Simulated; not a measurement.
# Light absorbed by a sheet of SiO₂

A sheet of SiO₂, a = 2.698 Å in the plane. Its cell was built from a single layer of SnO₂, with all Sn replaced by Si. The response was computed with r²SCAN, for independent particles, on a mesh of 21 × 21 × 1 k-points, with Gaussian lines of 0.17 eV full width. The curve is for a free sheet in a vacuum, with light falling on it at a right angle.

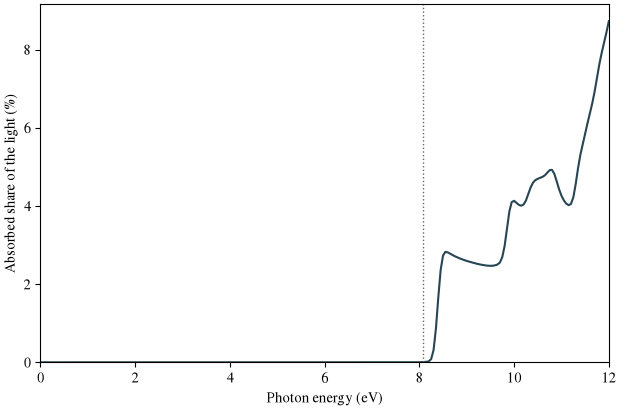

The dotted line marks the smallest vertical gap on the mesh, 8.09 eV. In the range drawn absorption is largest at the end of the plot, with 8.7 %. The first maximum lies at 8.6 eV with 2.8 %.

The attraction between electron and hole, which binds excitons especially strongly in sheets, is left out. Local fields are left out too. The smallest gap of all, 7.54 eV on the mesh, is indirect; the weak absorption that sets in there needs phonons and is missing here. r²SCAN as a rule gives too small a gap, which the missing attraction, strong in sheets, offsets in part. Whether the sheet is stable in this form isn't tested.

Measured cost: 28 s on 4 threads of Intel Xeon Platinum 8375C at 2.90GHz (Ice Lake), shared host (SCF and optical response, r2SCAN, SiO2, 3 atoms, k-mesh 11×11×1, cutoff 500 eV, dense mesh 21×21×1).
